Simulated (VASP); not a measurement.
# Electron bands of SnBr₂

A single layer of SnBr₂ with a hexagonal cell, 3.3 Å from its lowest to its highest nuclei, a = 4.330 Å in the plane. The plot shows bands taken from an r²SCAN calculation by VASP (a plane-wave cutoff of 300 eV and 6 × 6 × 1 k-points). Dots are the computed points. Zero is the top of the valence band.

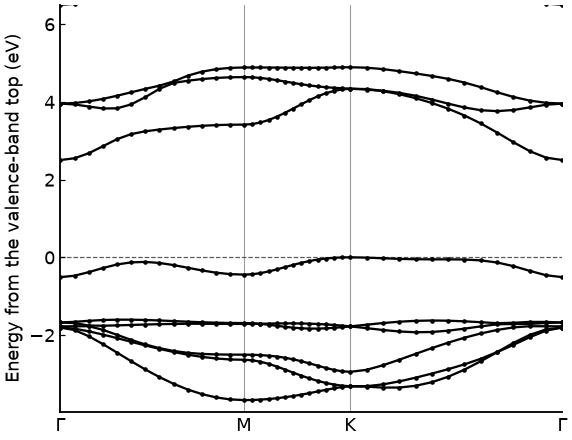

**Where on the path does the valence band peak?** At K.

**Where does the lowest empty state lie?** At Γ.

**Is the gap on this path direct, and how large is it?** Indirect, 2.50 eV; the smallest vertical gap is 3.01 eV.

Spin–orbit coupling is left out.

Cost of the run (VASP, SCF, bands and DOS, r2SCAN, SnBr2, 3 atoms, k-mesh 6×6×1, cutoff 300 eV): 93 s of wall time on 2 MPI ranks of Intel Xeon Platinum 8488C (Sapphire Rapids), shared host.
